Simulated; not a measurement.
# Collinear magnetic orders of MnGaGe

Wanted: the moments of MnGaGe and the energy of each order that was tried.

Program: an electronic-structure code. Level of theory: PBEsol; plane-wave spin-polarised DFT, collinear, default PAW files, self-consistent single point. Results are calculated unless marked as measured.

## Step 1: The starting structure

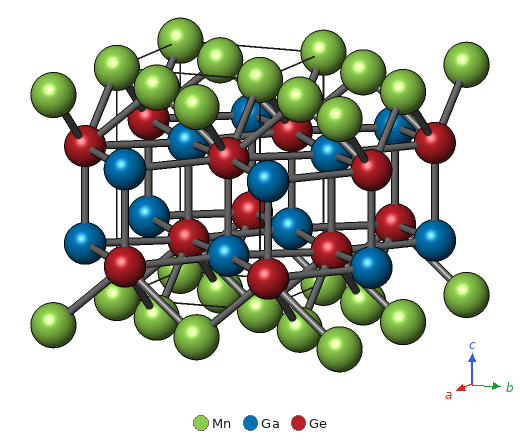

The cell as given, slightly off an axis (manganese green, gallium blue, germanium red). 2×2×1 cells are drawn. Some periodic images of atoms are drawn too.

## Step 2: Order 1, typed as ferro ++

A self-consistent run from these starting moments shows which magnetic state they lead to.

All moments start parallel, the simplest order.

File input.yaml:

```yaml
crystal:
  lattice:
    - [3.945957, 0.0, 0.0]
    - [0.0, 3.945957, 0.0]
    - [0.0, 0.0, 5.910882]
  atoms:
    - { symbol: Mn, position: [0.0, 0.0, 0.0], spin: 3.5 }
    - { symbol: Mn, position: [0.5, 0.5, 0.0], spin: 3.5 }
    - { symbol: Ga, position: [0.0, 0.5, 0.703773] }
    - { symbol: Ga, position: [0.5, 0.0, 0.296227] }
    - { symbol: Ge, position: [0.0, 0.5, 0.280947] }
    - { symbol: Ge, position: [0.5, 0.0, 0.719053] }
magnetization:
  spin_polarized: true
kpoints:
  mp_grid: { grid: [10, 10, 6] }
hamiltonian:
  xc: pbesol
scf:
  occupations: { method: fermi_dirac, width: 0.1 }
checkpoint:
  write: ground.run
  compress: false
  write_wavefunctions: false
  write_every: 100000
```

Run with:

```bash
$ dft run input.yaml --threads 8 --pin off --max-ram 15360MiB --backend cpu --events-out ev --progress --plain --runs-dir out
```

The runs that follow: start 2: antiferro +−; order 3, typed as antiferro q=(0,1/2,0) +−+−; start 4: antiferro q=(0,1/2,1/2) +−+−; order 5, typed as antiferro q=(1/2,1/2,1/2) +−+−; order 6, typed as antiferro q=(1/2,1/2,0) +−+−; ranking; against a Heisenberg model. Settings of the main run: cutoff 420 eV, 10×10×6 k-mesh, Fermi-Dirac occupations, smearing width 0.1 eV, start orbitals atoms, PAW set soft 2.

In doubt: warnings of the run leave room for a lower electronic state (in some of the runs), so energies may not be the lowest and differences between runs may mislead.

Before running: what should come out for the largest site moment in that state and net moment a cell in that state?

The site moments add up to 4.07 μB, near the cell's 4.12 μB; the rest lies between the atoms. Symmetry leaves 3 kinds of site among the 6 atoms, and equivalent atoms carry values of equal size. Of the runs that finished, the ferromagnetic state from the start «ferro ++» lies lowest, with moments up to 2.12 μB, 55 meV a magnetic atom below the next, an antiferromagnetic state.

| Item | Value |
| --- | --- |
| lowest state found | ferromagnetic (started as ferro ++) |
| largest site moment in that state | 2.12 μB |
| net moment a cell in that state | 4.12 μB |
| next state | antiferromagnetic, 54.9 meV a magnetic atom higher |

The couplings rank the orders otherwise than the self-consistent runs; why was not tested.

Measured cost of this study's runs, whether or not they are used above (PBEsol, spin-polarised, MnGaGe, cutoff 420 eV), all on 4 threads of Arm Neoverse V1, shared host:

| run | atoms | k-mesh | runs | wall time |
| --- | --- | --- | --- | --- |
| SCF | 6 | 10×10×6 | 2 | 27 to 42 s each |
| SCF | 12 | 10×5×6 | 1 | 94 s |
| SCF | 12 | 9×6×6 | 1 | 89 s |
| SCF | 12 | 9×9×9 | 1 | 2 min |
| SCF | 12 | 5×10×6 | 1 | 67 s |
| SCF, exchange couplings and bands, from a saved state | 6 | 10×10×6 | 1 | 40 min |

Each time is that of one step. Some steps read the files of earlier runs, which need not all be listed here.

[Logs and program files are shortened in this print: banners, set-up blocks, solver, clock and traceback lines can be left out without a mark of their own.]

[Logs are printed without paths, hosts, clocks, repeated set-up lines and the standing remarks that a program may print on its own settings, such as how far it seeks lower states.]

[Hosts, paths, dates, database ids (printed as entryN), source tags and the programs' standing remarks are cut or masked in the printed files.]

[Where a cell is said to come from a database of computed structures, the database is the Materials Project.]
